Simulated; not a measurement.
# AlSiH3 (triplet): correlated methods under varied settings at distance Al1–H4 along a hydrogen transfer = 1.859 Å

Aim: run AlSiH3 (triplet) at one geometry under a spread of methods and options, and see what each costs and gives.

Method: the settings change from run to run; program: unnamed code, Gaussian basis.

15 further runs of the same task are left out: 9 for a known fault of the program, 1 for a mislabelled method, 5 that didn't finish.

**1. The system**

The geometry derives from fragments relaxed apart (PBE0/def2-TZVP) and kept rigid, so it is no stationary point. A hydrogen atom is moved between rigid fragments.

5 atoms, charge 0, spin multiplicity 3.

Atoms are counted from 1 here; the program's logs count them from 0.

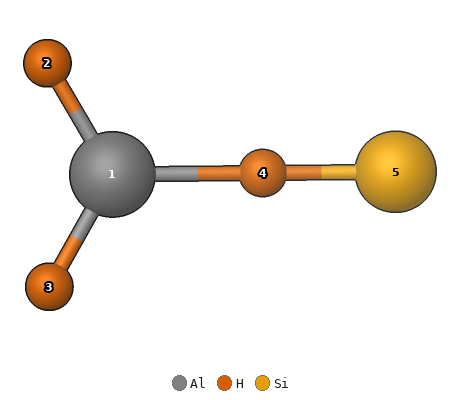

The structure; aluminium grey, hydrogen orange, silicon amber; atoms are numbered from 1 in the order of the file.

**2. HF/STO-3G**

in.yaml reads:

```yaml
crystal:
  periodic: [false, false, false]
  atoms:
    - {symbol: Al, position_ang: [-1.698837, 0.000000, 0.000000]}
    - {symbol: H, position_ang: [-2.491761, 1.373384, 0.000000]}
    - {symbol: H, position_ang: [-2.491761, -1.373384, 0.000000]}
    - {symbol: H, position_ang: [0.160163, 0.000000, 0.000000]}
    - {symbol: Si, position_ang: [1.805163, 0.000000, 0.000000]}
basis:
  gaussian: {orbitals: STO-3G}
magnetization: {spin_polarized: false, initial_magnetization: 2}
hamiltonian: {xc: hf}
output: {forces: true, orbitals: {seedname: orbitals}}
```

Launch:

```
> dft run in.yaml --threads 1 --pin off --events-out ev --progress --plain --max-ram 2393MiB
```

Standard output:

```text
Functional definition: HF
  name "HF"
  cite "Fock, Z. Phys. 61, 126 (1930) doi:10.1007/BF01340294"
  parent pbe
  exchange = exact_x
  correlation = 0
221 factors; integrals over basis functions are off by at most 7.3e-5 eV
mean field evaluation 1: about -14315.4019 eV, gradient 1.6e1 eV
mean field evaluation 2: about -14315.4044 eV, gradient 1.6e1 eV
mean field evaluation 4: about -14315.8995 eV, gradient 1.2e1 eV
mean field evaluation 8: about -14316.9934 eV, gradient 4.3e-1 eV
mean field evaluation 16: about -14272.3256 eV, gradient 2.2e1 eV
mean field evaluation 32: about -14316.4824 eV, gradient 3.0e0 eV
mean field evaluation 64: about -14316.3972 eV, gradient 2.2e-4 eV
mean field -14316.99470878 eV, -526.1398511400 hartree, gradient 1.5e-5 eV, S^2 2.000000; 3 other end points of the search recorded, 0 dependent functions left out
the calculation of the forces begins
reference -14316.99470878 eV, -526.1398511400 hartree; 16, 14 occupied and 5, 7 virtual orbitals, 221 factors
Total energy: -14316.99470878 eV, -526.1398511400 hartree
Atom 0 at    -1.698837     0.000000     0.000000 Å, force     1.320228     0.000000    -0.000000 eV/Å
Atom 1 at    -2.491761     1.373384     0.000000 Å, force     1.449960    -2.010571    -0.000000 eV/Å
Atom 2 at    -2.491761    -1.373384     0.000000 Å, force     1.449960     2.010571    -0.000000 eV/Å
Atom 3 at     0.160163     0.000000     0.000000 Å, force    -5.544193    -0.000000     0.000000 eV/Å
Atom 4 at     1.805163     0.000000     0.000000 Å, force     1.324045     0.000000    -0.000000 eV/Å
Dipole moment:    -0.706926    -0.000000     0.000000 e Å
```

Wall time 0.27 s (1 thread of Arm Neoverse V1, shared host).

**3. CCSD on UHF/6-31G***

Changes to in.yaml since step 2:

```diff
@@ -9,5 +9,5 @@
 basis:
-  gaussian: {orbitals: STO-3G}
-magnetization: {spin_polarized: false, initial_magnetization: 2}
-hamiltonian: {xc: hf}
-output: {forces: true, orbitals: {seedname: orbitals}}
+  gaussian: {orbitals: "6-31G*", point_charges: [{charge: -0.50, position_ang: [6.591, 0.317, -0.214]}]}
+magnetization: {spin_polarized: true, initial_magnetization: 2}
+hamiltonian: {pseudopotentials: {relativity: scalar}}
+correlation: {method: ccsd, electrons: outside_noble_gas}
```

Launched as before.

Standard output:

```text
Functional definition: HF
  name "HF"
  cite "Fock, Z. Phys. 61, 126 (1930) doi:10.1007/BF01340294"
  parent pbe
  exchange = exact_x
  correlation = 0
426 factors; integrals over basis functions are off by at most 9.3e-4 eV
mean field evaluation 1: about -14512.9219 eV, gradient 7.5e0 eV
mean field evaluation 2: about -14512.9350 eV, gradient 7.5e0 eV
mean field evaluation 4: about -14513.8272 eV, gradient 9.1e-1 eV
mean field evaluation 8: about -14513.8613 eV, gradient 1.7e-1 eV
mean field evaluation 16: about -14513.6772 eV, gradient 2.4e0 eV
mean field evaluation 32: about -14512.6556 eV, gradient 7.6e-2 eV
mean field evaluation 64: about -14512.6155 eV, gradient 1.4e-2 eV
mean field -14513.86315067 eV, -533.3746329372 hartree, gradient 2.6e-6 eV, S^2 2.020265; 1 other end points of the search recorded, 0 dependent functions left out
determinant -14513.86315067 eV, -533.3746329372 hartree, with singles and doubles -14517.60666780 eV, -533.5122046543 hartree
determinant -14512.65588879 eV, -533.3302668815 hartree, with singles and doubles -14516.49212776 eV, -533.4712460634 hartree
10 core orbitals not correlated: weight in the atoms' cores, before any rotation towards them, 1.000 or more for the frozen orbitals, at most 0.000 for the correlated occupied ones
reference -14513.86315067 eV, -533.3746329372 hartree; 6, 4 occupied and 28, 30 virtual orbitals, 426 factors
second order -2.78565670 eV of doubles, -0.00000000 eV of singles
cycle   1  -3.74303765 eV  change    4.8e-4 eV  update   2.7e-3
cycle   2  -3.74299159 eV  change    4.6e-5 eV  update   2.1e-3
cycle   3  -3.74285859 eV  change    1.3e-4 eV  update   1.3e-3
cycle   4  -3.74305293 eV  change   -1.9e-4 eV  update   6.0e-4
cycle   5  -3.74354429 eV  change   -4.9e-4 eV  update   2.0e-4
cycle   6  -3.74383088 eV  change   -2.9e-4 eV  update   8.2e-5
cycle   7  -3.74385541 eV  change   -2.5e-5 eV  update   2.1e-5
cycle   8  -3.74384472 eV  change    1.1e-5 eV  update   1.1e-5
cycle   9  -3.74383556 eV  change    9.2e-6 eV  update   5.2e-6
Total energy: -14517.60698623 eV, -533.5122163565 hartree
Relativity: scalar
```

Wall time 1.4 s (1 thread of Arm Neoverse V1, shared host).

From the report: ⟨S²⟩ of the determinant 2.020 (pure triplet: 2.00); correlation -3.7438 eV; T1 0.032; largest double amplitude 0.07.

**4. CASSCF(4,3)/cc-pVDZ**

in.yaml reads:

```yaml
crystal:
  periodic: [false, false, false]
  atoms:
    - {symbol: Al, position_ang: [-1.698837, 0.000000, 0.000000]}
    - {symbol: H, position_ang: [-2.491761, 1.373384, 0.000000]}
    - {symbol: H, position_ang: [-2.491761, -1.373384, 0.000000]}
    - {symbol: H, position_ang: [0.160163, 0.000000, 0.000000]}
    - {symbol: Si, position_ang: [1.805163, 0.000000, 0.000000]}
basis:
  gaussian: {orbitals: cc-pVDZ}
magnetization: {spin_polarized: false, initial_magnetization: 2}
correlation: {active_space: {window: {electrons: 4, orbitals: 3}}}
```

The command is unchanged.

Standard output:

```text
Functional definition: HF
  name "HF"
  cite "Fock, Z. Phys. 61, 126 (1930) doi:10.1007/BF01340294"
  parent pbe
  exchange = exact_x
  correlation = 0
495 factors; integrals over basis functions are off by at most 1.4e-3 eV
mean field evaluation 1: about -14488.3231 eV, gradient 9.9e0 eV
mean field evaluation 2: about -14488.3249 eV, gradient 9.9e0 eV
mean field evaluation 4: about -14489.1720 eV, gradient 7.0e-1 eV
mean field evaluation 8: about -14489.1771 eV, gradient 1.6e-3 eV
mean field evaluation 16: about -14489.1728 eV, gradient 4.3e-1 eV
mean field -14489.17707837 eV, -532.4674365133 hartree, gradient 2.8e-6 eV, S^2 2.000000; 2 other end points of the search recorded, 0 dependent functions left out
reference -14489.17707837 eV, -532.4674365133 hartree; 16, 14 occupied and 35, 37 virtual orbitals, 495 factors
state -14489.17707837 eV, -532.4674365133 hartree
Total energy: -14489.17707837 eV, -532.4674365133 hartree
```

It took 3.3 s on 1 thread of Arm Neoverse V1, shared host.

From the report: 9 determinants; active occupations 2.00, 1.00, 1.00. With so small a space the active step adds no correlation: the energy is the mean field's.

**5. BCCD on ROHF/6-31G**

Changes to in.yaml since step 4:

```diff
@@ -9,4 +9,4 @@
 basis:
-  gaussian: {orbitals: cc-pVDZ}
+  gaussian: {orbitals: 6-31G, fitting: {mean_field: def2-universal-jkfit}}
 magnetization: {spin_polarized: false, initial_magnetization: 2}
-correlation: {active_space: {window: {electrons: 4, orbitals: 3}}}
+correlation: {method: bccd, electrons: outside_noble_gas, diis_vectors: 12}
```

Same command.

Standard output:

```text
Functional definition: HF
  name "HF"
  cite "Fock, Z. Phys. 61, 126 (1930) doi:10.1007/BF01340294"
  parent pbe
  exchange = exact_x
  correlation = 0
310 factors; integrals over basis functions are off by at most 9.7e-2 eV
mean field evaluation 1: about -14486.6663 eV, gradient 9.3e0 eV
mean field evaluation 2: about -14487.3769 eV, gradient 2.5e0 eV
mean field evaluation 4: about -14487.4651 eV, gradient 2.9e-1 eV
mean field evaluation 8: about -14487.3769 eV, gradient 2.5e0 eV
mean field evaluation 16: about -14487.4628 eV, gradient 5.9e-1 eV
mean field evaluation 32: about -14486.0897 eV, gradient 1.1e-3 eV
mean field -14487.46663062 eV, -532.4045787177 hartree, gradient 1.4e-6 eV, S^2 2.000000; 6 other end points of the search recorded, 0 dependent functions left out
mean field evaluation 64: about -14487.5238 eV, gradient 2.8e-1 eV
determinant -14487.46663062 eV, -532.4045787177 hartree, with singles and doubles -14490.01594995 eV, -532.4982644751 hartree
determinant -14486.13059675 eV, -532.3554803785 hartree, with singles and doubles -14488.80188194 eV, -532.4536482988 hartree
determinant -14486.08970426 eV, -532.3539776071 hartree, with singles and doubles -14488.75264359 eV, -532.4518388228 hartree
determinant -14485.68050044 eV, -532.3389396444 hartree, with singles and doubles -14488.44153873 eV, -532.4404059300 hartree
determinant -14485.37743697 eV, -532.3278022672 hartree, with singles and doubles -14488.34586249 eV, -532.4368898931 hartree
10 core orbitals not correlated: weight in the atoms' cores, before any rotation towards them, 1.000 or more for the frozen orbitals, at most 0.000 for the correlated occupied ones
reference -14487.46663062 eV, -532.4045787177 hartree; 6, 4 occupied and 16, 18 virtual orbitals, 310 factors
second order -1.75756839 eV of doubles, -0.03877937 eV of singles
cycle   1  -2.54543044 eV  change    3.9e-3 eV  update   1.1e-2
cycle   2  -2.54154994 eV  change    3.9e-3 eV  update   2.6e-3
cycle   3  -2.53982517 eV  change    1.7e-3 eV  update   1.5e-3
cycle   4  -2.53952882 eV  change    3.0e-4 eV  update   7.2e-4
cycle   5  -2.53968251 eV  change   -1.5e-4 eV  update   4.7e-4
cycle   6  -2.53966623 eV  change    1.6e-5 eV  update   2.6e-4
cycle   7  -2.53964860 eV  change    1.8e-5 eV  update   8.5e-5
cycle   8  -2.53963951 eV  change    9.1e-6 eV  update   3.3e-5
cycle   9  -2.53963852 eV  change    1.0e-6 eV  update   1.2e-5
Total energy: -14490.00626914 eV, -532.4979087117 hartree
```

Wall time 1.1 s (1 thread of Arm Neoverse V1, shared host).

From the report: correlation -2.5396 eV; largest double amplitude 0.08.

**6. CISD/STO-3G**

Changes to in.yaml since step 5:

```diff
@@ -9,4 +9,5 @@
 basis:
-  gaussian: {orbitals: 6-31G, fitting: {mean_field: def2-universal-jkfit}}
+  gaussian: {orbitals: STO-3G, point_charges: [{charge: 1.00, position_ang: [5.803, -0.022, 0.540]}]}
 magnetization: {spin_polarized: false, initial_magnetization: 2}
-correlation: {method: bccd, electrons: outside_noble_gas, diis_vectors: 12}
+correlation: {active_space: {ras: {orbitals: [14, 2, 5], electrons: 30, max_holes: 2, max_particles: 2}, fixed_orbitals: true}}
+scf: {lower_state_search: off}
```

Same command.

Standard output:

```text
Functional definition: HF
  name "HF"
  cite "Fock, Z. Phys. 61, 126 (1930) doi:10.1007/BF01340294"
  parent pbe
  exchange = exact_x
  correlation = 0
these checks for a lower state are left out or cut short: stability, starts, cluster_reference, orbital_swaps, neighbouring_geometries, increment
221 factors; integrals over basis functions are off by at most 7.3e-5 eV
mean field evaluation 1: about -14315.6689 eV, gradient 1.7e1 eV
mean field evaluation 2: about -14315.6699 eV, gradient 1.7e1 eV
mean field evaluation 4: about -14316.7990 eV, gradient 9.1e0 eV
mean field evaluation 8: about -14317.4294 eV, gradient 8.5e-4 eV
mean field -14317.42781198 eV, -526.1557673891 hartree, gradient 7.8e-7 eV, S^2 2.000000; 0 other end points of the search recorded, 0 dependent functions left out
reference -14317.42781198 eV, -526.1557673891 hartree; 16, 14 occupied and 5, 7 virtual orbitals, 221 factors
state -14319.56578735 eV, -526.2343365347 hartree
Total energy: -14319.56578735 eV, -526.2343365347 hartree
Checks for a lower state left out: stability, starts, cluster_reference, orbital_swaps, neighbouring_geometries, increment
```

Wall time 0.6 s (1 thread of Arm Neoverse V1, shared host).

From the report: 44,051 determinants.

**7. MRCISD+Q(2,4)/6-31G**

in.yaml reads:

```yaml
crystal:
  periodic: [false, false, false]
  atoms:
    - {symbol: Al, position_ang: [-1.698837, 0.000000, 0.000000]}
    - {symbol: H, position_ang: [-2.491761, 1.373384, 0.000000]}
    - {symbol: H, position_ang: [-2.491761, -1.373384, 0.000000]}
    - {symbol: H, position_ang: [0.160163, 0.000000, 0.000000]}
    - {symbol: Si, position_ang: [1.805163, 0.000000, 0.000000]}
basis:
  gaussian: {orbitals: 6-31G}
magnetization: {spin_polarized: false, initial_magnetization: 2}
correlation: {method: fic_mrcisd_q, electrons: valence, active_space: {window: {electrons: 2, orbitals: 4}}}
```

The command is unchanged.

Standard output:

```text
Functional definition: HF
  name "HF"
  cite "Fock, Z. Phys. 61, 126 (1930) doi:10.1007/BF01340294"
  parent pbe
  exchange = exact_x
  correlation = 0
374 factors; integrals over basis functions are off by at most 1.8e-4 eV
mean field evaluation 1: about -14486.6627 eV, gradient 9.3e0 eV
mean field evaluation 2: about -14486.6647 eV, gradient 9.3e0 eV
mean field evaluation 4: about -14487.4593 eV, gradient 7.9e-1 eV
mean field evaluation 8: about -14487.4664 eV, gradient 5.4e-3 eV
mean field evaluation 16: about -14487.4630 eV, gradient 5.6e-1 eV
mean field -14487.46642287 eV, -532.4045710830 hartree, gradient 7.7e-6 eV, S^2 2.000000; 2 other end points of the search recorded, 0 dependent functions left out
reference -14487.46642287 eV, -532.4045710830 hartree; 16, 14 occupied and 16, 18 virtual orbitals, 374 factors
state -14487.50842003 eV, -532.4061144502 hartree
contracted CI cycle   1: correlation 0.00000000 eV, 0.0000000000 hartree, residual 9.45e0 eV
contracted CI cycle   2: correlation -2.25086069 eV, -0.0827176045 hartree, residual 1.69e0 eV
contracted CI cycle   3: correlation -2.35110404 eV, -0.0864014799 hartree, residual 5.08e-1 eV
contracted CI cycle   4: correlation -2.35922576 eV, -0.0866999474 hartree, residual 1.59e-1 eV
contracted CI cycle   5: correlation -2.36017190 eV, -0.0867347175 hartree, residual 6.37e-2 eV
contracted CI cycle   6: correlation -2.36029792 eV, -0.0867393486 hartree, residual 2.07e-2 eV
contracted CI cycle   7: correlation -2.36031085 eV, -0.0867398238 hartree, residual 7.07e-3 eV
contracted CI cycle   8: correlation -2.36031246 eV, -0.0867398832 hartree, residual 2.50e-3 eV
contracted CI cycle   9: correlation -2.36031268 eV, -0.0867398910 hartree, residual 8.76e-4 eV
state -14487.50842003 eV, -532.4061144502 hartree; corrected -14490.06112336 eV, -532.4999245672 hartree
Total energy: -14490.06112336 eV, -532.4999245672 hartree
```

Wall time 0.81 s (1 thread of Arm Neoverse V1, shared host).

From the report: 8 determinants; active occupations 1.00, 1.00, 0.00, 0.00.

**8. BCCD(T) on UHF/def2-mTZVP**

Changes to in.yaml since step 7:

```diff
@@ -9,4 +9,5 @@
 basis:
-  gaussian: {orbitals: 6-31G}
-magnetization: {spin_polarized: false, initial_magnetization: 2}
-correlation: {method: fic_mrcisd_q, electrons: valence, active_space: {window: {electrons: 2, orbitals: 4}}}
+  gaussian: {orbitals: def2-mTZVP, fitting: {mean_field: def2-universal-jkfit}}
+magnetization: {spin_polarized: true, initial_magnetization: 2}
+correlation: {method: bccd_t, electrons: outside_noble_gas, diis_vectors: 12}
+scf: {lower_state_search: light}
```

Same command.

Standard output:

```text
Functional definition: HF
  name "HF"
  cite "Fock, Z. Phys. 61, 126 (1930) doi:10.1007/BF01340294"
  parent pbe
  exchange = exact_x
  correlation = 0
310 factors; integrals over basis functions are off by at most 7.6e-1 eV
mean field evaluation 1: about -14488.2614 eV, gradient 8.3e0 eV
mean field evaluation 2: about -14489.1398 eV, gradient 2.6e0 eV
mean field evaluation 4: about -14489.2877 eV, gradient 3.9e-1 eV
mean field evaluation 8: about -14488.2614 eV, gradient 8.3e0 eV
mean field evaluation 16: about -14487.9728 eV, gradient 6.7e-1 eV
mean field evaluation 32: about -14487.9508 eV, gradient 1.4e-3 eV
mean field -14489.29562832 eV, -532.4717931435 hartree, gradient 8.1e-7 eV, S^2 2.022239; 3 other end points of the search recorded, 0 dependent functions left out
determinant -14489.29562832 eV, -532.4717931435 hartree, with singles and doubles -14492.87729048 eV, -532.6034168000 hartree
determinant -14487.98779565 eV, -532.4237311793 hartree, with singles and doubles -14491.66870781 eV, -532.5590022061 hartree
determinant -14487.95079007 eV, -532.4223712492 hartree, with singles and doubles -14491.63176558 eV, -532.5576446043 hartree
determinant -14487.49507032 eV, -532.4056238576 hartree, with singles and doubles -14491.19691537 eV, -532.5416641539 hartree
10 core orbitals not correlated: weight in the atoms' cores, before any rotation towards them, 1.000 or more for the frozen orbitals, at most 0.000 for the correlated occupied ones
reference -14489.29562832 eV, -532.4717931435 hartree; 6, 4 occupied and 37, 39 virtual orbitals, 310 factors
second order -2.67110565 eV of doubles, -0.00000000 eV of singles
cycle   1  -3.56507037 eV  change   -9.5e-2 eV  update   2.1e-2
cycle   2  -3.57381669 eV  change   -8.7e-3 eV  update   6.8e-3
cycle   3  -3.57626677 eV  change   -2.5e-3 eV  update   2.8e-3
cycle   4  -3.57672557 eV  change   -4.6e-4 eV  update   1.3e-3
cycle   5  -3.57642159 eV  change    3.0e-4 eV  update   7.3e-4
cycle   6  -3.57639911 eV  change    2.2e-5 eV  update   3.6e-4
cycle   7  -3.57646634 eV  change   -6.7e-5 eV  update   1.4e-4
cycle   8  -3.57644775 eV  change    1.9e-5 eV  update   6.2e-5
cycle   9  -3.57642533 eV  change    2.2e-5 eV  update   2.5e-5
cycle  10  -3.57642406 eV  change    1.3e-6 eV  update   1.2e-5
perturbative correction -0.10271582 eV, -0.0037747367 hartree
Total energy: -14492.97476820 eV, -532.6069990403 hartree
```

Wall time 2.6 s (1 thread of Arm Neoverse V1, shared host).

From the report: ⟨S²⟩ of the determinant 2.022 (pure triplet: 2.00); correlation -3.6791 eV; largest double amplitude 0.07.

**9. MP2 on ROHF/cc-pVDZ**

in.yaml reads:

```yaml
crystal:
  periodic: [false, false, false]
  atoms:
    - {symbol: Al, position_ang: [-1.698837, 0.000000, 0.000000]}
    - {symbol: H, position_ang: [-2.491761, 1.373384, 0.000000]}
    - {symbol: H, position_ang: [-2.491761, -1.373384, 0.000000]}
    - {symbol: H, position_ang: [0.160163, 0.000000, 0.000000]}
    - {symbol: Si, position_ang: [1.805163, 0.000000, 0.000000]}
basis:
  gaussian: {orbitals: cc-pVDZ}
magnetization: {spin_polarized: false, initial_magnetization: 2}
correlation: {method: mp2, electrons: outside_noble_gas}
output: {forces: true}
```

The command is unchanged.

Standard output:

```text
Functional definition: HF
  name "HF"
  cite "Fock, Z. Phys. 61, 126 (1930) doi:10.1007/BF01340294"
  parent pbe
  exchange = exact_x
  correlation = 0
495 factors; integrals over basis functions are off by at most 1.4e-3 eV
mean field evaluation 1: about -14488.3231 eV, gradient 9.9e0 eV
mean field evaluation 2: about -14488.3249 eV, gradient 9.9e0 eV
mean field evaluation 4: about -14489.1720 eV, gradient 7.0e-1 eV
mean field evaluation 8: about -14489.1771 eV, gradient 1.6e-3 eV
mean field evaluation 16: about -14489.1728 eV, gradient 4.3e-1 eV
mean field -14489.17707837 eV, -532.4674365133 hartree, gradient 2.8e-6 eV, S^2 2.000000; 2 other end points of the search recorded, 0 dependent functions left out
10 core orbitals not correlated: weight in the atoms' cores, before any rotation towards them, 1.000 or more for the frozen orbitals, at most 0.000 for the correlated occupied ones
reference -14489.17707837 eV, -532.4674365133 hartree; 6, 4 occupied and 35, 37 virtual orbitals, 495 factors
second order -3.70726746 eV of doubles, -0.07374133 eV of singles
the calculation of the forces begins
Total energy: -14492.95808717 eV, -532.6063860237 hartree
Atom 0 at    -1.698837     0.000000     0.000000 Å, force     1.197802     0.000000     0.000000 eV/Å
Atom 1 at    -2.491761     1.373384     0.000000 Å, force     0.354187    -0.021013    -0.000000 eV/Å
Atom 2 at    -2.491761    -1.373384     0.000000 Å, force     0.354187     0.021013    -0.000000 eV/Å
Atom 3 at     0.160163     0.000000     0.000000 Å, force    -2.416674    -0.000000    -0.000000 eV/Å
Atom 4 at     1.805163     0.000000     0.000000 Å, force     0.510499     0.000000     0.000000 eV/Å
Dipole moment:    -0.809255    -0.000000    -0.000000 e Å
```

It took 1.2 s on 1 thread of Arm Neoverse V1, shared host.

**10. All runs side by side**

Where basis and cores are those of an earlier UCCSDT(Q)/cc-pVDZ run (-14494.2305 eV), and the state is the same kind, the miss against it is given.

| level | correlated | functions | energy (eV) | from UCCSDT(Q) (meV) | time |
| --- | --- | --- | --- | --- | --- |
| HF/STO-3G |  | 21 | -14316.9947 |  | 0.27 s |
| CCSD on UHF/6-31G* (beside a point charge, relativity set) | outside noble gas | 44 | -14517.6070 |  | 1.4 s |
| CASSCF(4,3)/cc-pVDZ |  | 51 | -14489.1771 | 5053.4 | 3.3 s |
| BCCD on ROHF/6-31G | outside noble gas | 32 | -14490.0063 |  | 1.1 s |
| CISD/STO-3G (beside a point charge) | all | 21 | -14319.5658 |  | 0.6 s |
| MRCISD+Q(2,4)/6-31G | valence | 32 | -14490.0611 |  | 0.81 s |
| BCCD(T) on UHF/def2-mTZVP | outside noble gas | 53 | -14492.9748 |  | 2.6 s |
| MP2 on ROHF/cc-pVDZ | outside noble gas | 51 | -14492.9581 | 1272.4 | 1.2 s |

**11. What came out**

| quantity | value |
| --- | --- |
| runs | 8 |
| quickest | HF/STO-3G, 0.27 s |
| slowest | CASSCF(4,3)/cc-pVDZ, 3.3 s |

Total energies in different bases, with other cores or another treatment of relativity can't be set against each other. CASSCF(4,3)/cc-pVDZ took 12 times as long as HF/STO-3G; the jobs differ in more than the method. Hartree-Fock, CASSCF and CASCI lack dynamic correlation by design.
